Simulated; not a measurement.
# Run report: Hf$_{2}$S$_{2}$ (charge +1), single-point calculation

The run: single-point calculation of Hf$_{2}$S$_{2}$, charge +1, multiplicity 2. Method and program: UKS PBE-QIDH (frozen core)/def2-TZVP.

The geometry comes from this level: r2SCAN-D4/def2-SVP.

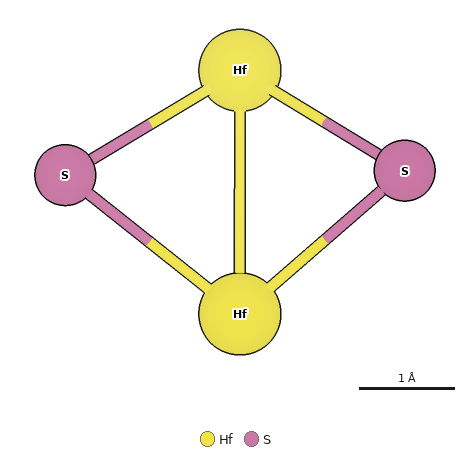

The structure as given in the input (ball-and-stick view, seen at a tilt). Sticks mark near contacts. Bond lengths as drawn: Hf–Hf 2.63 Å and Hf–S 2.39 Å.

## Key numbers

```json
{"quantity": "outcome", "value": "converged"}
{"quantity": "total energy", "value": "−24262.1965 eV"}
{"quantity": "mean-field energy", "value": "−24252.9929 eV"}
{"quantity": "⟨S²⟩", "value": "1.209"}
{"quantity": "SCF solution under orbital rotations", "value": "stable"}
{"quantity": "hardware", "value": "4 threads of Arm Neoverse V1, 23 GiB of memory available, shared host"}
{"quantity": "wall time", "value": "14 s (CPU time 51 s)"}
{"quantity": "peak memory", "value": "0.53 GiB"}
```

## Remarks

⟨S²⟩ is 1.21 against 0.75 for a pure state: the solution is spin-contaminated.

## Input file
```yaml
crystal:
  periodic: [false, false, false]
  atoms:
    - {symbol: Hf, position_ang: [-1.235233, 0.118446, -0.625712]}
    - {symbol: Hf, position_ang: [0.595671, -0.274835, 1.224977]}
    - {symbol: S, position_ang: [0.360657, -1.662823, -0.710271]}
    - {symbol: S, position_ang: [0.278916, 1.819212, 0.110996]}
basis:
  gaussian: {orbitals: def2-TZVP, initial_orbitals: start.molden}
total_charge: 1
magnetization: {spin_polarized: true, initial_magnetization: 1}
hamiltonian: {xc: {name: PBE-QIDH}}
scf: {omitted_lower_state_checks: [starts]}
```

Run as:
```bash
dft run in.yaml --threads 4 --pin off --events-out ev --progress --plain --max-ram 3916MiB
```

## Output
```
Functional definition: PBE-QIDH
  name "PBE-QIDH"
  cite "Brémond, Sancho-García, Pérez-Jiménez & Adamo, J. Chem. Phys. 141, 031101 (2014) doi:10.1063/1.4890314"
  cite "Perdew, Burke & Ernzerhof, Phys. Rev. Lett. 77, 3865 (1996) doi:10.1103/PhysRevLett.77.3865"
  parameter a = 3^(-1/3)
  parameter c = 1/3
  exchange = (1 - a)*pbe_x + a*exact_x
  correlation = (1 - c)*pbe_c + c*(mp2_os + mp2_ss)
these checks for a lower state are left out or cut short: starts
1166 factors; integrals over basis functions are off by at most 9.7e-4 eV
mean field evaluation 1: about -24252.1818 eV, gradient 1.4e1 eV
mean field evaluation 2: about -24252.5271 eV, gradient 5.8e-1 eV
mean field evaluation 4: about -24252.8930 eV, gradient 4.2e-2 eV
mean field evaluation 8: about -24252.9868 eV, gradient 2.6e-1 eV
mean field evaluation 16: about -24252.9929 eV, gradient 2.3e-6 eV
mean field -24252.99291623 eV, -891.2810504023 hartree, gradient 2.9e-6 eV, S^2 1.209135; 0 other end points of the search recorded, 0 dependent functions left out
10 core orbitals not correlated: weight in the atoms' cores, before any rotation towards them, 1.000 or more for the frozen orbitals, at most 0.000 for the correlated occupied ones
reference -24252.99293008 eV, -891.2810509113 hartree; 18, 17 occupied and 126, 127 virtual orbitals, 1166 factors
second order -27.61062243 eV of doubles, -0.00000000 eV of singles
Total energy: -24262.19647088 eV, -891.6192747976 hartree
Checks for a lower state left out: starts
```
